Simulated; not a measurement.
# Bands by layer and vacuum level of the (111) face of PbO2 (18-atom slab), part 2 of 2

Aim: the bands that angle-resolved photoemission would see on the (111) face of PbO2 (18-atom slab), and the vacuum level. Spin–orbit coupling is left out of the bands unless a step names it.

DFT, LDA, plane-wave PAW, default files, scalar-relativistic.

So far: The structure; Bands by layer.

### Step 2. Bands by layer (continued)

The planar mean, electrostatic potential oscillates, so the rows of the table below give means over windows of 1.44 Å about each position, cut where the curve ends. Its maxima inside the range that stand out by 2 % of the span (Å: eV): 8.1: -7.65, 9.5: 3.46, 11.1: -7.92, 12.6: 3.46, 14.0: -7.70, 15.6: 4.17, 17.2: -7.70, 18.6: 3.46, 20.1: -7.92, 21.6: 3.46, 23.1: -7.65. Its minima: 7.6: -9.24, 8.5: -9.48, 10.7: -9.57, 11.4: -9.34, 13.6: -9.19, 14.4: -9.21, 16.7: -9.21, 17.6: -9.19, 19.8: -9.34, 20.5: -9.57, 22.6: -9.48, 23.5: -9.24.

From the Fermi level. Table of planar mean, electrostatic potential by z; means over each step:

```
z (Å)  planar mean, electrostatic potential (eV)
 0.72                                       7.04
 2.16                                       7.04
 3.60                                       7.04
 5.04                                       7.01
 6.48                                       4.36
 7.92                                      -8.19
 9.36                                      -1.03
10.80                                      -8.09
12.24                                      -1.39
13.68                                      -7.42
15.12                                      -1.69
16.56                                      -5.87
18.00                                      -3.80
19.44                                      -5.16
20.88                                      -4.51
22.32                                      -4.66
23.76                                      -4.68
25.20                                       6.54
26.64                                       7.03
28.08                                       7.04
29.52                                       7.04
30.96                                       7.04
```

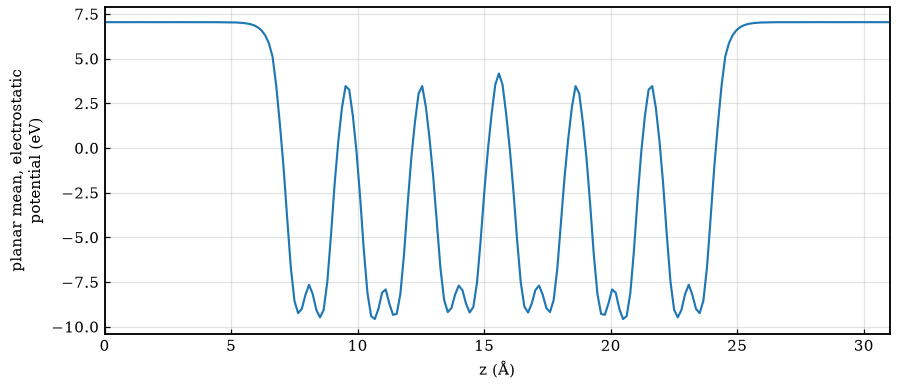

Planar mean, electrostatic potential, plotted against z.

The intensity has structure finer than the step of the table below, so its rows give means over 2 eV, whole bins alone (the curve runs from -20.4 to 1.38 eV). Peaks (eV: height): O K -3.0: 48.6, -0.5: 99.7; O K, E along x -3.0: 51.1, -0.6: 92.9; O K, E along y -3.0: 51.1, -0.6: 92.9; O K, E along z -0.5: 114.

Shapes are the site's partial DOS without matrix elements, which overweights lines from ligand s bands. The intensity by emission energy less the core level's binding energy, zero at the Fermi level; means over each step; values in % of the unpolarised maximum:

```
emission energy less the core level's binding energy (eV)    O K  O K, E along x  O K, E along y  O K, E along z
                                                      -18  0.351           0.327           0.327           0.401
                                                      -16   1.17            1.17            1.17            1.19
                                                      -14  0.743           0.740           0.740           0.750
                                                      -12  0.292           0.290           0.290           0.296
                                                      -10  0.650           0.641           0.641           0.669
                                                       -8   6.59            6.47            6.47            6.84
                                                       -6   6.24            6.31            6.31            6.10
                                                       -4   32.9            33.6            33.6            31.7
                                                       -2   46.0            47.3            47.3            43.5
                                                        0   44.4            41.7            41.7            49.4
```

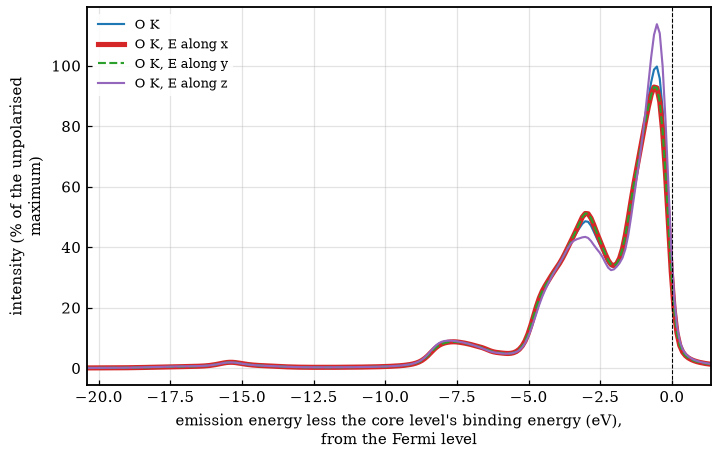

Intensity against emission energy less the core level's binding energy.

Shapes are the site's partial DOS without matrix elements, which overweights lines from ligand s bands. Emission peaks, by row:

```
          line  energy (eV)  height (%)
           O K        -7.65       8.824
           O K           -3       48.65
           O K        -0.55         100
O K, E along x        -7.65       8.716
O K, E along x           -3       51.29
O K, E along x         -0.6       93.28
O K, E along y        -7.65       8.716
O K, E along y           -3       51.29
O K, E along y         -0.6       93.28
O K, E along z        -7.75       9.089
O K, E along z        -3.05        43.4
O K, E along z         -0.5       113.9
```

The spectra weight each projected shell by its atomic cross section (Dirac–Hartree–Slater) and angular factor, for linear light with the analyser at 54.7° from the polarisation. Broadening, on top of any smearing of the DOS itself: a Gaussian of 0.15 eV and a Lorentzian of 0.2 eV plus 0.05 times the binding energy (full widths), Fermi edge at 77 K. Each atom is damped by exp[−depth/(λ cos θ)], θ = 0° from the normal, λ from the universal curve. Curves are cut 10 eV under the photon energy, above any shell that the free atom's threshold puts out of reach, or at the lower edge of the window: 11.2 eV at 21.2 eV, 20.4 eV at 100 eV, 20.4 eV at 1486.7 eV, 20.4 eV at 2150 eV and 20.4 eV at 5414.7 eV. Dipole terms alone, which is rough above 3 keV; no background, satellites or final-state effects.

Share of each shell in the spectrum's area (%), by photon energy:

```
shell  21.2 eV  100 eV  1486.7 eV  2150 eV  5414.7 eV
 O 2s      0.0    13.2        8.2      6.3        4.0
 O 2p     95.6    38.5        1.5      0.8        0.2
Pb 6s      1.2     0.2        1.4      1.6        3.0
Pb 6p      3.2     0.3        0.9      1.1        1.8
Pb 5d      0.0    47.8       87.9     90.3       90.9
```

Cross sections used, in Mb an electron:

```
shell  21.2 eV  100 eV  1486.7 eV  2150 eV  5414.7 eV
 O 2s        -    0.26     9.4e-4   3.5e-4     2.4e-5
 O 2p      2.7    0.29     6.3e-5   1.6e-5     4.6e-7
Pb 6s     0.31   0.014     4.9e-4   2.7e-4     5.5e-5
Pb 6p     0.99   0.014     2.8e-4   1.6e-4     3.0e-5
Pb 5d        -    0.35     0.0037   0.0018     2.0e-4
```

Regions along c: top from 21.6 to 27.8 Å, middle from 13.4 to 17.8 Å.

States with weight above 0.08 nearest the zero at K of the zone, within the window kept, -8.0 to 2.6 eV (levels that the program groups as degenerate share a row):

```
E (eV)  weight, total  weight, top  weight, middle
 -2.00           1.00         0.10            0.36
 -1.87           2.00         0.40            0.41
 -0.68           1.00         0.04            0.32
 -0.68           2.00         0.21            0.99
 -0.54           2.00         0.23            0.29
 -0.46           1.00         0.31            0.04
 -0.45           1.00         0.28            0.01
 -0.35           1.00         0.00            0.49
 -0.28           2.00         0.21            0.52
 -0.12           2.00         0.77            0.04
```

States with weight above 0.08 nearest the zero at Γ of the zone, within the window kept, -8.0 to 2.6 eV (levels that the program groups as degenerate share a row):

```
E (eV)  weight, total  weight, top  weight, middle
 -1.48           2.00         0.13            0.96
 -1.43           2.00         0.28            0.11
 -1.37           2.00         0.24            0.86
 -1.24           2.00         0.20            0.23
 -1.21           2.00         0.13            0.49
 -0.91           1.00         0.23            0.18
 -0.74           1.00         0.47            0.01
 -0.61           1.00         0.36            0.12
  0.24           1.00         0.17            0.22
  1.32           1.00         0.15            0.40
```

The largest force component on a free atom is 0.022 eV/Å, so the atoms are at rest for these settings too. At the Fermi level the DOS is 4.58 states/eV a cell, and on the broadened curves O 2p holds 96 % of the total there.

### Step 3. Results

- work function: 7.04 eV

In words: The Fermi level of the (111) face of PbO2 (18-atom slab) lies 7.04 eV below the vacuum. Only the strongest levels a point were stored, too few to count surface states. At 21.2 eV the valence spectrum has its highest listed peaks within 10.8 eV at 0.6 eV (O 2p) and 3.0 eV (O 2p). At 1486.7 eV the valence spectrum has its highest listed peak within 13 eV at 0.7 eV (O 2p), and the deeper Pb 5d line at 15.3 eV is higher still (without the spin–orbit splitting that a measurement shows). The shell named is the one with most of the intensity, cross sections included, not always the one with most states there. The structure comes from a computed Materials Project entry, not from a measurement. Semilocal functionals put filled localised shells such as Pb 5d too near the top of the filled states. Spin–orbit coupling is left out, which matters for the heavy atoms here.

Measured cost: 38 s on 8 threads of Arm Neoverse N1, shared host (SCF, states at listed k-points and DOS, LDA, PbO2, 18 atoms, k-mesh 12×12×1, cutoff 420 eV).

[Logs are printed without paths, hosts, clocks, repeated set-up lines and the standing remarks that a program may print on its own settings, such as how far it seeks lower states.]

[Hosts, paths, dates, database ids (printed as entryN), source tags and the programs' standing remarks are cut or masked in the printed files.]

[Maps of the electrostatic potential energy from the program leave out the sawtooth potential of an applied field or a dipole correction, so their vacuum need not be flat; work functions include it.]
